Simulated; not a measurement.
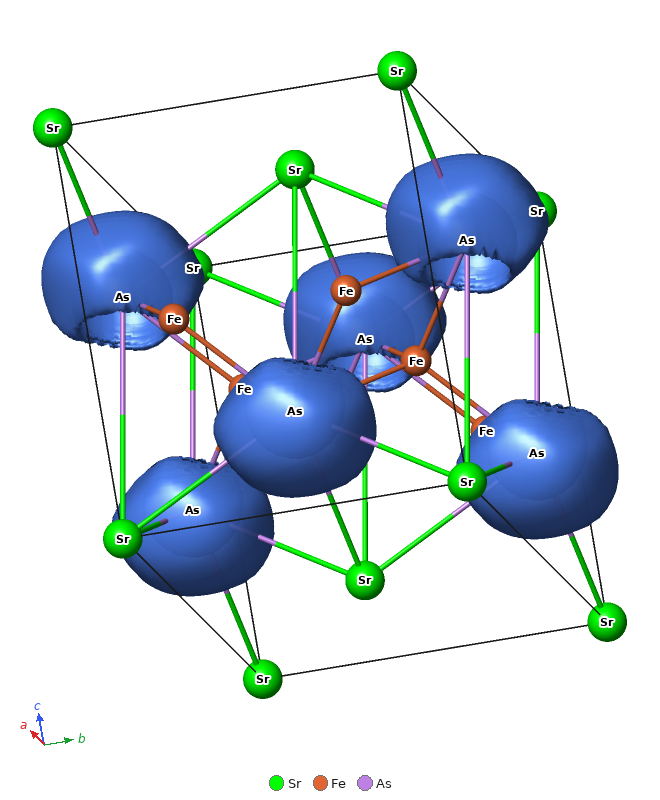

Figure 1: SrFe$_{2}$As$_{2}$. Isosurface of the ELF at 0.6 (blue), seen at an oblique angle. Only the valence region is drawn (cores and ρ < 0.01 e/Å³ removed). Sticks mark near contacts.

Space group I4/mmm; the program warned that a starting moment wasn't kept; spin-polarised, but the moments vanished.

Computed with an electronic-structure code, DFT LDA, scalar-relativistic, plane waves, PAW.

Core electrons are frozen (PAW), and the valence fields are smoothed inside the atomic spheres.

```
Sr Fe As
1.0
     5.50603    0.00000    0.00125
     0.00000    5.50580    0.00000
     2.75439    0.00000    5.52574
Sr Fe As
2 4 4
Direct
  0.00000 0.00000 0.00000
  0.50000 0.50000 0.00000
  0.00000 0.24996 0.50000
  0.50000 0.74996 0.50000
  0.50000 0.25004 0.50000
  0.00000 0.75004 0.50000
  0.64541 0.00000 0.70886
  0.14541 0.50000 0.70886
  0.35459 0.00000 0.29114
  0.85459 0.50000 0.29114
```

Identify the bonds, lone pairs and shells in this picture.

Answer. At this value the surface marks out four regions wrapped around As (the valence shell of each), counted in one cell of 10 atoms. Any copies at cell faces, edges or corners count once.

Values along the shortest contacts:
Fe–As (2.26 Å): the ELF is about 0.45 at the midpoint. Sr–As (3.19 Å): the ELF is about 0.15 at the midpoint (no localised pair shows between them).

Does the calculation give a band gap?

Answer. It is gapless in this calculation (a metal or semimetal).

Cost: the LDA cell relaxation behind this (10 atoms in its input) took 4.8 min (wall time) on 8 threads of Arm Neoverse V2, with a peak memory of 2.9 GiB. The command was `dft run input.yaml --threads 8 --pin off --max-ram 16384MiB --backend cpu --events-out ev --progress --plain --runs-dir out`. The host was shared, so the time is rough. The program was a development build.
